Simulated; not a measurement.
## ZrSe2 (P-3m1): least direct gap against volume

The cell of ZrSe2 (P-3m1) is scaled evenly and the response computed anew at each volume, on one mesh. The atoms keep their fractional positions.

Symmetry: P-3m1, No. 164, trigonal system. The conventional cell has a = 3.798 Å, b = 3.798 Å, c = 6.192 Å, α = 90.00°, β = 90.00°, γ = 120.00°. Around Zr on site a lie 6 Se at 2.68 Å. Se on site d is surrounded by 3 Zr at 2.68 Å.

Method: LDA, independent particles, k-mesh 9×9×4 with interpolation inside its cells, Gaussian parameter 0.1 eV.

Launch of the response step: `dft run input.yaml --threads 4 --pin off --max-ram 8192MiB --backend cpu --events-out ev --progress --plain --runs-dir out`. The series took 16.7 min in all, on 4 threads of AMD EPYC (Zen 3), on a shared host.

| V/V₀ | V (Å³, primitive cell) | least direct gap (eV) |
| --- | --- | --- |
| 0.94 | 72.71 | 0.9664 |
| 0.96 | 74.26 | 0.9709 |
| 0.98 | 75.80 | 0.9742 |
| 1.00 | 77.35 | 0.9764 |
| 1.02 | 78.90 | 0.9776 |
| 1.04 | 80.45 | ? |
| 1.06 | 81.99 | 0.9773 |

For small changes the quantity should be close to linear in ln V.

Working, on the rows shown:

| x = ln(V/V₀) | y = least direct gap |
| --- | --- |
| -0.0618754 | 0.9664 |
| -0.040822 | 0.9709 |
| -0.0202027 | 0.9742 |
| 0 | 0.9764 |
| 0.0198026 | 0.9776 |
| 0.0582689 | 0.9773 |

Means: x̄ = -0.0074714, ȳ = 0.9738. Σ(x − x̄)(y − ȳ) = 0.0008474, Σ(x − x̄)² = 0.009356. Slope = 0.0008474 / 0.009356 = 0.09057; intercept = ȳ − slope · x̄ = 0.97448. The line misses the rows shown by up to 0.0025 eV, in a bent pattern, so a parabola y = c₀ + c₁x + c₂x² is fitted. The sums Σx = -0.04482857, Σx² = 0.0096905599, Σx³ = -0.00010756307, Σx⁴ = 2.9283113e-05, Σy = 5.8428, Σxy = -0.04280669 and Σx²y = 0.00941704 in the three normal equations give c₀ = 0.97641, c₁ = 0.086, c₂ = -1.218; the parabola misses the rows by at most 3.5e-05 eV.

**Question.** Predict the last column of the withheld row from the fit.

**Answer.** At x = 0.039221 the parabola gives y = 0.97791 eV. The run gave 0.9778 eV, so the interpolation is off by 0.00011 eV, 1.0 % of the range in the table.

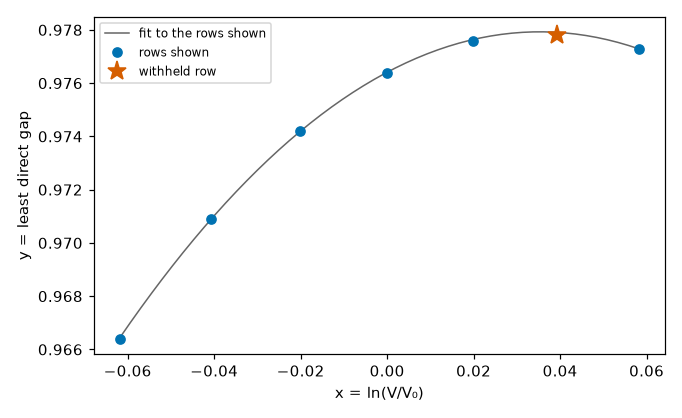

Between the rows on either side of x = 0 the slope is (0.9776 − 0.9742) / (0.019803 − (-0.020203)) = 0.08499. That is a volume deformation potential of 0.1 eV: the least direct gap on this mesh narrows by 1 meV for each per cent of compression. The cell comes from an older database entry, whose edges can be off by a per cent or so. LDA gaps are as a rule too small. Spin-orbit coupling is left out.
